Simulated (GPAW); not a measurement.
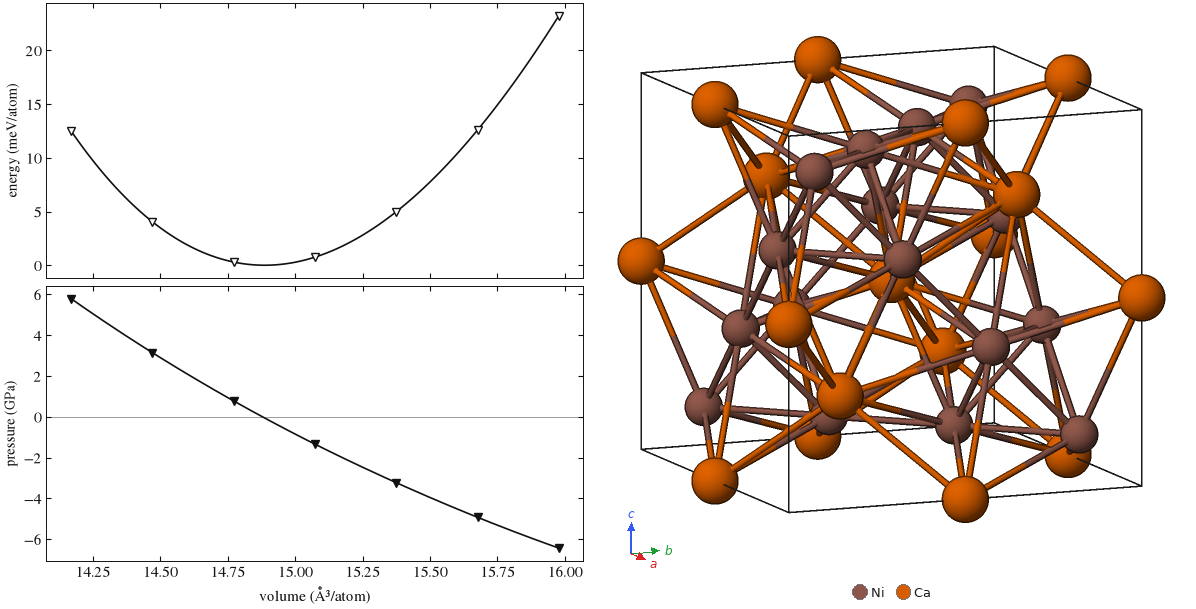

Caption: Energy and pressure against volume for CaNi₂, space group Fd-3m (No. 227). The conventional cell is drawn beside the plot.

A third-order Birch–Murnaghan fit gives V0 = 14.89 Å³/atom, B0 = 106 GPa and B′ = 4.4. The energy is 12.51 meV/atom at volume 14.17 Å³/atom and 23.23 meV/atom at 15.98 Å³/atom; the lowest computed point is at volume 14.77 Å³/atom (0.29 meV/atom), and no other minimum shows. The pressure falls from 5.80 GPa at volume 14.17 Å³/atom to −6.44 GPa at 15.98 Å³/atom, and changes sign near 14.88 Å³/atom.

Computed with GPAW 26.7.0: PAW DFT in plane waves, on a grid or in atomic orbitals, collinear spins; energies at scaled volumes of the given cell, shape and fractions fixed, counted from the fit's minimum, third-order Birch-Murnaghan fit. Level: PBE with D3(BJ), collinear spin.

```csv
setting,value
k mesh,4×4×4
occupations,Fermi–Dirac
smearing width,0.05 eV
potentials,GPAW PAW data sets (gpaw data 1.2.1)
wave cutoff,600 eV
program settings,basis pw
```

Structure:
```yaml
crystal:
  lattice:
    - [0.00000, 3.56266, 3.56266]
    - [3.56266, 0.00000, 3.56266]
    - [3.56266, 3.56266, 0.00000]
  atoms:
    - { symbol: Ni, position: [0.62500, 0.62500, 0.62500] }
    - { symbol: Ni, position: [0.62500, 0.62500, 0.12500] }
    - { symbol: Ni, position: [0.62500, 0.12500, 0.62500] }
    - { symbol: Ni, position: [0.12500, 0.62500, 0.62500] }
    - { symbol: Ca, position: [0.25000, 0.25000, 0.25000] }
    - { symbol: Ca, position: [0.00000, 0.00000, 0.00000] }
```

Limits of the calculation: coarse k mesh.

Cost: the PBE+D3(BJ) equation of state behind this (6 atoms in its input) needed 12 min on one thread of Arm Neoverse V2. The host was shared with other jobs.
